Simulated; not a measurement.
# Magnetic order in a calculation of Gd₂SeO₂

Gd₂SeO₂ in the trigonal space group P3̄m1. Collinear spins, LDA+U. Red arrows stand for moments up, blue ones for moments down; the arrows' direction in space is only a way to draw them. Other atoms are drawn small. Thin lines mark a cell that repeats in the calculation.

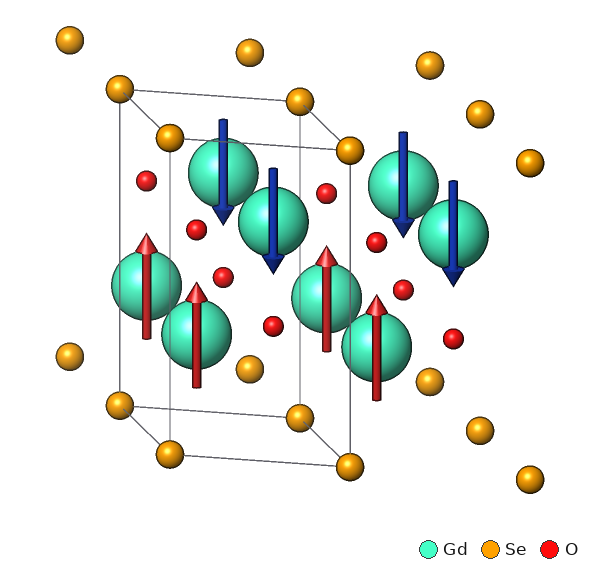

The Gd atoms carry 6.82 μB each, as the program attributes them to the atoms. Counted once each, as many moments point up as down, so the order is antiferromagnetic; the picture shows some atoms more than once. Seen from any one Gd atom, all three Gd at 3.65 Å are antiparallel; all six Gd at 3.87 Å are parallel; all three Gd at 4.56 Å are antiparallel. One run doesn't tell whether another order has a lower energy.

The run (SCF, LDA+U, spin-polarised, Gd2SeO2, 5 atoms, k-mesh 10×10×6, cutoff 420 eV) took 20 s on 4 threads of Arm Neoverse V2, shared host.
